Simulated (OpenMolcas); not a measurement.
Mn⁴⁺: multiconfigurational calculation

- system: Mn⁴⁺, among 6 point charges of −2 e at 1.99 Å, octahedron (Oh), whose field is part of the energies.
- method: state-averaged SS-CASPT2, IPEA shift 0.25, imaginary shift 0.1 hartree, closed shells 3s 3p correlated, active space 3 electrons in the shell 3d, basis ANO-RCC-VTZP, DKH2 scalar Hamiltonian, spin-orbit coupling by RASSI with atomic mean-field integrals (OpenMolcas)

### Input
```
&GATEWAY
Coord
1

Mn 0.0 0.0 0.0
Basis=ANO-RCC-VTZP
Group=XYZ
NoMove
AngMom=0.0 0.0 0.0
AMFI
XField
3 Angstrom 0
1.990000 0.000000 0.000000 -2.000000
0.000000 1.990000 0.000000 -2.000000
0.000000 0.000000 1.990000 -2.000000
&SEWARD
&RASSCF
FileOrb=start.orb
Symmetry=1
Spin=4
nActEl=3 0 0
Inactive=3 6
Ras2=5 0
CIRoot=10 10 1
SDav=10
CIMx=300
Iter=120 100
PrWF=0.3
OrbListing=Nothing
MaxOrb=0
>>> COPY $Project.JobIph JOB001
&RASSCF
FileOrb=start.orb
Symmetry=1
Spin=2
nActEl=3 0 0
Inactive=3 6
Ras2=5 0
CIRoot=40 40 1
SDav=40
CIMx=300
Iter=120 100
PrWF=0.3
OrbListing=Nothing
MaxOrb=0
>>> COPY $Project.JobIph JOB002
&RASSI
NrOfJobIphs=2 10 40
1 2 3 4 5 6 7 8 9 10
1 2 3 4 5 6 7 8 9 10 11 12 13 14 15 16 17 18 19 20 21 22 23 24 25 26 27
28 29 30 31 32 33 34 35 36 37 38 39 40
IphNames
JOB001
JOB002
EJob
SpinOrbit
DIPRint=1.0
SOCoupling=1000.0
Subsets=2
Property=9
'ANGMOM' 1 'ANGMOM' 2 'ANGMOM' 3 'MLTPL  1' 1 'MLTPL  1' 2 'MLTPL  1' 3
'AMFI' 1 'AMFI' 2 'AMFI' 3
SOProperty=3
'ANGMOM' 1 'ANGMOM' 2 'ANGMOM' 3
>>> COPY JOB001 $Project.JobIph
&CASPT2
Multistate=10 1 2 3 4 5 6 7 8 9 10
NoMult
Frozen=2 3
IPEA=0.25
Imaginary=0.1
MaxIter=60
WThr=0.0 0.3 0.05
PrWF=0.5
NoMix
>>> COPY JOB002 $Project.JobIph
&CASPT2
Multistate=40 1 2 3 4 5 6 7 8 9 10 11 12 13 14 15 16 17 18 19 20 21 22
23 24 25 26 27 28 29 30 31 32 33 34 35 36 37 38 39 40
NoMult
Frozen=2 3
IPEA=0.25
Imaginary=0.1
MaxIter=60
WThr=0.0 0.3 0.05
PrWF=0.5
NoMix
```

The file start.orb holds starting orbitals from an earlier step. A driver script formed the levels outside the program, from RASSI's spin-orbit matrix and the CASPT2 energies (for multi-state variants, the effective Hamiltonian), averaged over the components of each term or state. The log and the time are those of the CASPT2 step.

Hardware: 1 thread of Arm Neoverse V2, 24 GiB of memory available, shared host.

Command:
```bash
OMP_NUM_THREADS=1 MOLCAS_MEM=1689 MOLCAS_PROJECT=a pymolcas a.inp > a.log  # once for each step of the input, in one work folder
```

### Output (extracts)
```
--- CASPT2 ---
Orbital specifications:
      -----------------------

      Symmetry species                           1   2
                                                ag  au
      Frozen orbitals                            2   3
      Inactive orbitals                          1   3
      Active orbitals                            5   0
      Secondary orbitals                        22  23
      Deleted orbitals                           0   0
      Number of basis functions                 30  29
Type of calculation                        SS-CASPT2
      Fock operator                              state-specific
      IPEA shift                                 0.25
      Real shift                                 0.00
      Imaginary shift                            0.10
      The input orbitals will be transformed to quasi-canonical
Reference energy:       -1166.3396536677
      E2 (Non-variational):      -0.3241911390
      Shift correction:          -0.0000546291
      E2 (Variational):          -0.3242457681
      Total energy:           -1166.6638994358
      Residual norm:              0.0000003235
      Reference weight:           0.96275
      Contributions to the CASPT2 correlation energy
      Active & Virtual Only:         -0.0190431517
      One Inactive Excited:          -0.1488463864
      Two Inactive Excited:          -0.1563016009
Reference energy:       -1166.3278423536
      E2 (Non-variational):      -0.3250586004
      Shift correction:          -0.0000553403
      E2 (Variational):          -0.3251139407
      Total energy:           -1166.6529562942
      Residual norm:              0.0000004330
      Reference weight:           0.96250
      Contributions to the CASPT2 correlation energy
      Active & Virtual Only:         -0.0191678020
      One Inactive Excited:          -0.1493916607
      Two Inactive Excited:          -0.1564991377
::    CASPT2 Root  1     Total energy:  -1166.66389944
::    CASPT2 Root  2     Total energy:  -1166.65295629
::    CASPT2 Root  3     Total energy:  -1166.65295896
::    CASPT2 Root  4     Total energy:  -1166.65214365
::    CASPT2 Root  5     Total energy:  -1166.64577232
::    CASPT2 Root  6     Total energy:  -1166.64366567
::    CASPT2 Root  7     Total energy:  -1166.64383215
::    CASPT2 Root  8     Total energy:  -1166.57699851
::    CASPT2 Root  9     Total energy:  -1166.57700907
::    CASPT2 Root 10     Total energy:  -1166.57702926
--- CASPT2 ---
Orbital specifications:
      -----------------------

      Symmetry species                           1   2
                                                ag  au
      Frozen orbitals                            2   3
      Inactive orbitals                          1   3
      Active orbitals                            5   0
      Secondary orbitals                        22  23
      Deleted orbitals                           0   0
      Number of basis functions                 30  29
Type of calculation                        SS-CASPT2
      Fock operator                              state-specific
      IPEA shift                                 0.25
      Real shift                                 0.00
      Imaginary shift                            0.10
      The input orbitals will be transformed to quasi-canonical
Reference energy:       -1166.2388800264
      E2 (Non-variational):      -0.3381651944
      Shift correction:          -0.0000639714
      E2 (Variational):          -0.3382291658
      Total energy:           -1166.5771091921
      Residual norm:              0.0000003033
      Reference weight:           0.95975
      Contributions to the CASPT2 correlation energy
      Active & Virtual Only:         -0.0254718808
      One Inactive Excited:          -0.1535913186
      Two Inactive Excited:          -0.1591019950
Reference energy:       -1166.2388800264
      E2 (Non-variational):      -0.3383914620
      Shift correction:          -0.0000641511
      E2 (Variational):          -0.3384556130
      Total energy:           -1166.5773356394
      Residual norm:              0.0000003050
      Reference weight:           0.95969
      Contributions to the CASPT2 correlation energy
      Active & Virtual Only:         -0.0254686056
      One Inactive Excited:          -0.1538186644
      Two Inactive Excited:          -0.1591041919
::    CASPT2 Root  1     Total energy:  -1166.57710919
::    CASPT2 Root  2     Total energy:  -1166.57733564
::    CASPT2 Root  3     Total energy:  -1166.57618998
::    CASPT2 Root  4     Total energy:  -1166.57614163
::    CASPT2 Root  5     Total energy:  -1166.57617395
::    CASPT2 Root  6     Total energy:  -1166.57574559
::    CASPT2 Root  7     Total energy:  -1166.57113705
::    CASPT2 Root  8     Total energy:  -1166.57118593
::    CASPT2 Root  9     Total energy:  -1166.57114309
::    CASPT2 Root 10     Total energy:  -1166.54965125
::    CASPT2 Root 11     Total energy:  -1166.54963956
::    CASPT2 Root 12     Total energy:  -1166.54940861
::    CASPT2 Root 13     Total energy:  -1166.54671275
::    CASPT2 Root 14     Total energy:  -1166.54667240
::    CASPT2 Root 15     Total energy:  -1166.54676875
::    CASPT2 Root 16     Total energy:  -1166.54174051
::    CASPT2 Root 17     Total energy:  -1166.54142384
::    CASPT2 Root 18     Total energy:  -1166.53772297
::    CASPT2 Root 19     Total energy:  -1166.53791616
::    CASPT2 Root 20     Total energy:  -1166.53785466
::    CASPT2 Root 21     Total energy:  -1166.53556403
::    CASPT2 Root 22     Total energy:  -1166.53556525
::    CASPT2 Root 23     Total energy:  -1166.53548741
::    CASPT2 Root 24     Total energy:  -1166.53633035
::    CASPT2 Root 25     Total energy:  -1166.53617324
::    CASPT2 Root 26     Total energy:  -1166.53575681
::    CASPT2 Root 27     Total energy:  -1166.52505416
::    CASPT2 Root 28     Total energy:  -1166.52505265
::    CASPT2 Root 29     Total energy:  -1166.47074326
::    CASPT2 Root 30     Total energy:  -1166.46871405
```

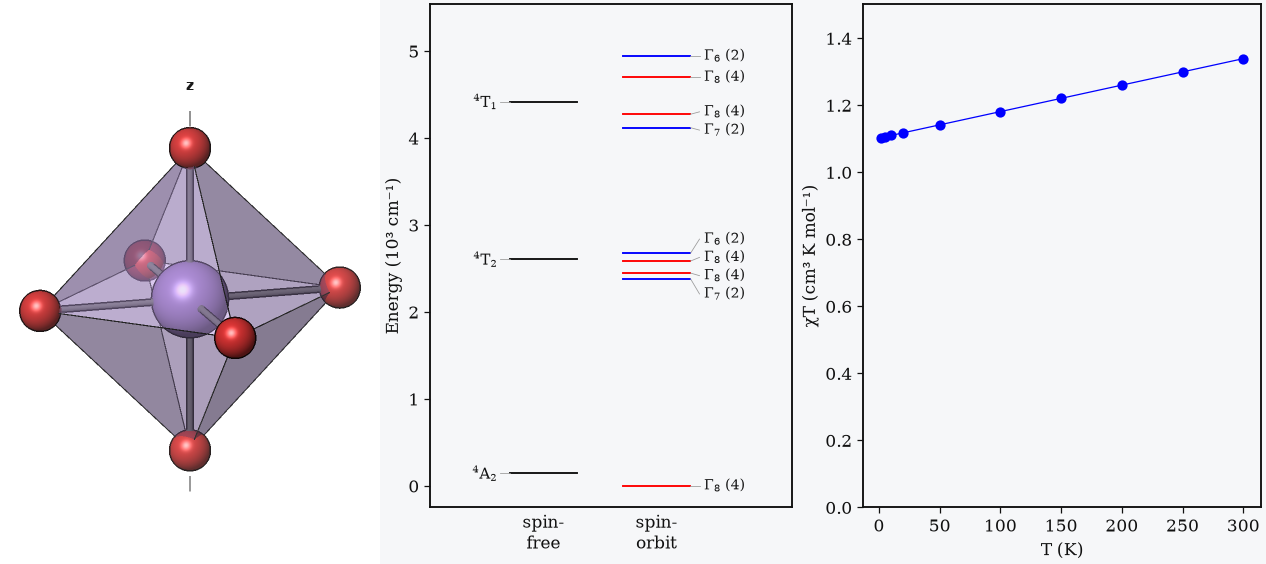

*Mn⁴⁺ (3d³) among 6 point charges of −2 e at 1.99 Å, arranged as: octahedron (Oh), with its levels and susceptibility. Labels give the representation in O, Td, D4 or D3 as the site allows (double group for half-integer spin) where it could be assigned and, in brackets, the degeneracy; spin-free states, where drawn, share the zero of the spin-orbit levels. Powder susceptibility by Van Vleck's formula.*

The ground level is Γ₈, 4-fold degenerate, 100 % from states of spin multiplicity 4. The next level lies at 2,380 cm⁻¹ (Γ₇). The lowest spin-free state is ⁴A₂, from the free-ion F term; of the same spin there follow at 2,460 cm⁻¹ (⁴T₂) and 4,270 cm⁻¹ (⁴T₁) above it. χT is 1.10 cm³ K mol⁻¹ at 2 K and 1.34 at 300 K, an effective moment of 3.27 μB.

### Results in brief

- outcome: converged; degenerate states are split by up to 462 cm⁻¹
- energy of the lowest spin-free term: −1166.66390 hartree
- energy of the lowest spin-orbit level: −1166.66454 hartree
- CASPT2 correlation energy: −0.3242 hartree
- largest spread among components of a term: 462.4 cm⁻¹
- lowest reference weight: 0.954
- wall time: 5 s
- peak memory: 0.35 GiB

### Remarks

The components of ⁴T1, which symmetry makes degenerate, are split by 462 cm⁻¹ in CASPT2, and those of 5 more by over 50 cm⁻¹. This is an artefact; the levels of such states rest on averages and are uncertain by about as much. To bear in mind: point charges lack covalency, field too small at true ligand charges.
